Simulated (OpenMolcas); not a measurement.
**Multiconfigurational calculation, with input and output: V⁴⁺**

System: V⁴⁺, among 6 point charges of −2.2 e at 1.95 Å, tetragonal octahedron (D4h), axial distortion 0.91, whose field is part of the energies.
Method: state-averaged CASSCF, active space 1 electron in the shell 3d, basis ANO-RCC-VDZP, DKH2 scalar Hamiltonian, spin-orbit coupling by RASSI with atomic mean-field integrals (OpenMolcas).

**The input**
```
&GATEWAY
Coord
1

V 0.0 0.0 0.0
Basis=ANO-RCC-VDZP
Group=XYZ
NoMove
AngMom=0.0 0.0 0.0
AMFI
XField
3 Angstrom 0
1.950000 0.000000 0.000000 -2.200000
0.000000 1.950000 0.000000 -2.200000
0.000000 0.000000 1.774500 -2.200000
&SEWARD
&RASSCF
FileOrb=start.orb
Symmetry=1
Spin=2
nActEl=1 0 0
Inactive=3 6
Ras2=5 0
CIRoot=5 5 1
SDav=5
CIMx=300
Iter=120 100
PrWF=0.3
OrbListing=Nothing
MaxOrb=0
SupSym
1
10 4 5 6 7 8 11 12 13 14 15
0
>>> COPY $Project.JobIph JOB001
&RASSI
NrOfJobIphs=1 5
1 2 3 4 5
IphNames
JOB001
EJob
SpinOrbit
DIPRint=1.0
SOCoupling=1000.0
Subsets=2
Property=9
'ANGMOM' 1 'ANGMOM' 2 'ANGMOM' 3 'MLTPL  1' 1 'MLTPL  1' 2 'MLTPL  1' 3
'AMFI' 1 'AMFI' 2 'AMFI' 3
SOProperty=3
'ANGMOM' 1 'ANGMOM' 2 'ANGMOM' 3
```

The file start.orb holds starting orbitals from an earlier step. A driver script formed the levels outside the program, from RASSI's spin-orbit matrix and the active-space energies, averaged over the components of each term or state.

Command:
```bash
OMP_NUM_THREADS=1 MOLCAS_MEM=1689 MOLCAS_PROJECT=a pymolcas a.inp > a.log  # once for each step of the input, in one work folder
```

**Log (extracts)**
```
--- SEWARD ---
Basis set label: V.ANO-RCC...5S4P2D1F.

      Electronic valence basis set:
      ------------------
      Associated Effective Charge  23.000000 au
      Associated Actual Charge     23.000000 au
      Nuclear Model: Point charge

      Shell  nPrim  nBasis  Cartesian Spherical Contaminant
         s      21       5        X
         p      15       4        X
         d      10       2                 X
         f       6       1                 X
                  Relativistic Douglas-Kroll-Hess integrals:
                    - DKH order of Hamiltonian: 2
                    - DKH order of Properties : 0
                  Atomic mean-field integrals
--- RASSCF ---
Wave function specifications:
      -----------------------------

      Number of closed shell electrons          18
      Number of electrons in active shells       1
      Max number of holes in RAS1 space          0
      Max nr of electrons in RAS3 space          0
      Number of inactive orbitals                9
      Number of active orbitals                  5
      Number of secondary orbitals              20
      Spin quantum number                      0.5
      State symmetry                             1
Orbital specifications:
      -----------------------

      Symmetry species                           1   2
                                                ag  au
      Frozen orbitals                            0   0
      Inactive orbitals                          3   6
      Active orbitals                            5   0
      RAS1 orbitals                              0   0
      RAS2 orbitals                              5   0
      RAS3 orbitals                              0   0
      Secondary orbitals                         7  13
      Deleted orbitals                           0   0
      Number of basis functions                 15  19
      Number of CSFs                             5
      Number of root(s) required                 5
      Iter CI   SX   CI       RASSCF       Energy    max ROT     max BLB   max BLB  Level Ln srch  Step   QN
          iter iter root      energy       change     param      element    value   shift minimum  type update
 Nr of preliminary CI iterations:   1
        1   1    7    0  -959.22482450    0.00E+00  -3.71E-01*   6  12 2 -5.50E-01*  0.00   0.00    SX    NO
        2   1    6    0  -959.48577598   -2.61E-01*  9.31E-02    4  10 2  8.83E-02*  0.00   0.00    SX    NO
        3   1    5    0  -959.48944139   -3.67E-03* -6.98E-02    6  12 2 -1.75E-02*  0.00   0.00    SX    NO
        4   1    5    0  -959.49029338   -8.52E-04*  4.38E-02    4  10 2  9.78E-03*  0.00   0.00    SX    NO
        5   1    5    0  -959.49051355   -2.20E-04* -1.66E-02    6  12 2 -5.34E-03*  0.00   0.61    QN   YES
        6   1    4    0  -959.49066851   -1.55E-04* -1.20E-03    6  12 2 -3.60E-04*  0.00   1.08    QN   YES
        7   1    4    0  -959.49066948   -9.70E-07*  1.73E-04    8  15 1 -3.52E-05   0.00   0.96    QN   YES
        8   1    3    0  -959.49066949   -8.11E-09   7.31E-05    4  11 1 -1.30E-05   0.00   0.74    QN   YES
      Convergence after  8 iterations
        9   1    3    0  -959.49066949   -1.35E-09   7.31E-05    4  11 1  1.04E-06   0.00   0.74    QN   YES
      Natural orbitals and occupation numbers for root  1
      sym 1:   1.000000   0.000000   0.000000   0.000000   0.000000
      Natural orbitals and occupation numbers for root  2
      sym 1:  -0.000000   1.000000   0.000000  -0.000000  -0.000000
      Natural orbitals and occupation numbers for root  3
      sym 1:   0.000000  -0.000000   0.000000   1.000000  -0.000000
::    RASSCF root number  1 Total energy:   -959.50996830
::    RASSCF root number  2 Total energy:   -959.49686800
::    RASSCF root number  3 Total energy:   -959.49686800
::    RASSCF root number  4 Total energy:   -959.48718246
::    RASSCF root number  5 Total energy:   -959.46246070
--- RASSI ---
SPIN-FREE ENERGIES:
  (Shifted by EMIN (a.u.) =       -959.5099682963)

 SF State       Relative EMIN(au)   Rel lowest level(eV)    D:o, cm**(-1)      L_eff

     1             0.0000000000        0.0000000000              0.0000         2.0
     2             0.0131003006        0.3564773400           2875.1836         2.0
     3             0.0131003006        0.3564773400           2875.1836         2.0
     4             0.0227858350        0.6200341562           5000.9127         2.0
     5             0.0475075989        1.2927476227          10426.7128         2.0
     Dipole printing threshold changed to   1.00000000E+00
Eigenvalues of complex Hamiltonian:
   -----------------------------------
  (Shifted by EMIN (a.u.) =       -959.5099682963)

 SO State       Relative EMIN(au)   Rel lowest level(eV)    D:o, cm**(-1)     J-value

     1            -0.0000977984        0.0000000000              0.0000         1.1
     2            -0.0000977984        0.0000000000              0.0000         1.1
     3             0.0125101826        0.3430806416           2767.1320         1.9
     4             0.0125101826        0.3430806416           2767.1320         1.9
     5             0.0136260124        0.3734439185           3012.0283         1.9
     6             0.0136260124        0.3734439185           3012.0283         1.9
     7             0.0228961377        0.6256968773           5046.5857         1.2
     8             0.0228961377        0.6256968773           5046.5857         1.2
     9             0.0475595008        1.2968211765          10459.5682         2.1
    10             0.0475595008        1.2968211765          10459.5682         2.1
Weights of the five most important spin-orbit-free states for each spin-orbit state.

 SO State  Total energy (au)           Spin-free states, spin, and weights
 -------------------------------------------------------------------------------------------------------
    1        -0.000098       1 0.5  0.9942    4 0.5  0.0024    3 0.5  0.0017    2 0.5  0.0017    5 0.5  0.0000
    2        -0.000098       1 0.5  0.9942    4 0.5  0.0024    3 0.5  0.0017    2 0.5  0.0017    5 0.5  0.0000
    3         0.012510       2 0.5  0.4993    3 0.5  0.4993    5 0.5  0.0015    4 0.5  0.0000    1 0.5  0.0000
    4         0.012510       2 0.5  0.4993    3 0.5  0.4993    5 0.5  0.0015    4 0.5  0.0000    1 0.5  0.0000
    5         0.013626       3 0.5  0.4952    2 0.5  0.4952    4 0.5  0.0059    1 0.5  0.0038    5 0.5  0.0000
    6         0.013626       3 0.5  0.4952    2 0.5  0.4952    4 0.5  0.0059    1 0.5  0.0038    5 0.5  0.0000
    7         0.022896       4 0.5  0.9917    2 0.5  0.0031    3 0.5  0.0031    1 0.5  0.0020    5 0.5  0.0000
    8         0.022896       4 0.5  0.9917    2 0.5  0.0031    3 0.5  0.0031    1 0.5  0.0020    5 0.5  0.0000
    9         0.047560       5 0.5  0.9985    3 0.5  0.0007    2 0.5  0.0007    1 0.5  0.0000    4 0.5  0.0000
   10         0.047560       5 0.5  0.9985    3 0.5  0.0007    2 0.5  0.0007    1 0.5  0.0000    4 0.5  0.0000
 -------------------------------------------------------------------------------------------------------
```

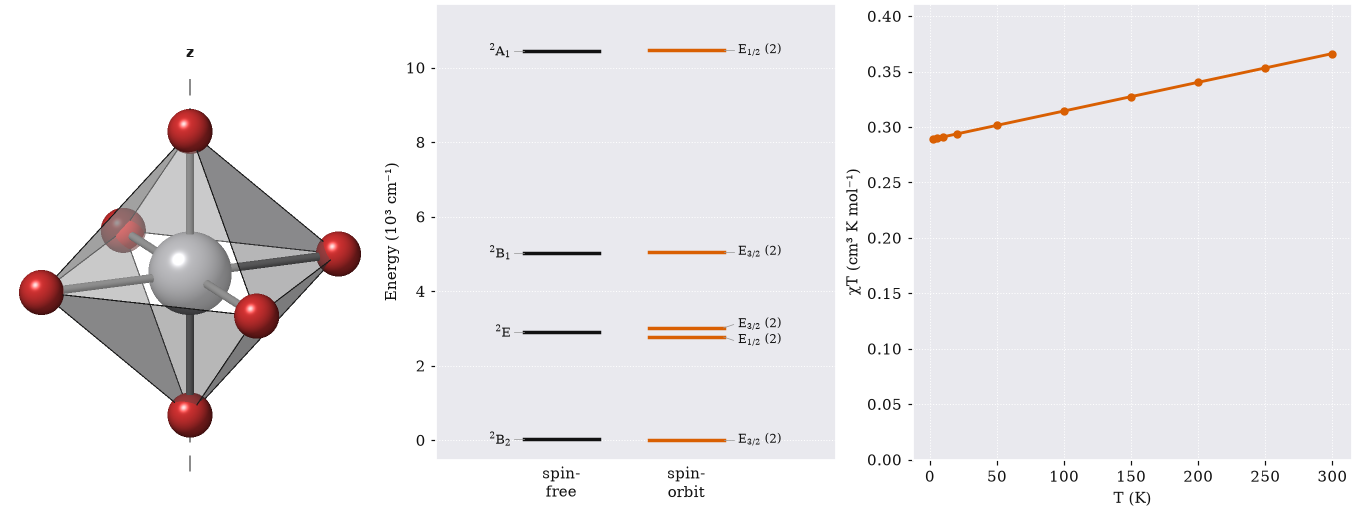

**Figure 1.** V⁴⁺ (3d) among 6 point charges of −2.2 e at 1.95 Å, arranged as: tetragonal octahedron (D4h), axial distortion 0.91, with its levels and susceptibility. Labels give the representation in O, Td, D4 or D3 as the site allows (double group for half-integer spin) where it could be assigned and, in brackets, the degeneracy; spin-free states, where drawn, share the zero of the spin-orbit levels. Powder susceptibility by Van Vleck's formula. The ground level is E₃/₂, a Kramers doublet, 100 % from states of spin multiplicity 2. Its principal g values are 1.59, 1.83 and 1.83. The next level lies at 2,770 cm⁻¹ (E₁/₂). The lowest spin-free state is ²B₂, from the free-ion D term; of the same spin there follow at 2,880 cm⁻¹ (²E), 5,000 cm⁻¹ (²B₁) and 10,400 cm⁻¹ (²A₁) above it. χT is 0.289 cm³ K mol⁻¹ at 2 K and 0.366 at 300 K, an effective moment of 1.71 μB.

**Key numbers**

| quantity | value |
| --- | --- |
| outcome | converged |
| energy of the lowest spin-free term | −959.50997 hartree |
| energy of the lowest spin-orbit level | −959.51007 hartree |
| largest spread among components of a term | 0.0 cm⁻¹ |
| hardware | 1 CPU thread, shared host |
| wall time | 1.4 s |

**Remarks**

Caveats: point charges lack covalency, field too small at true ligand charges.
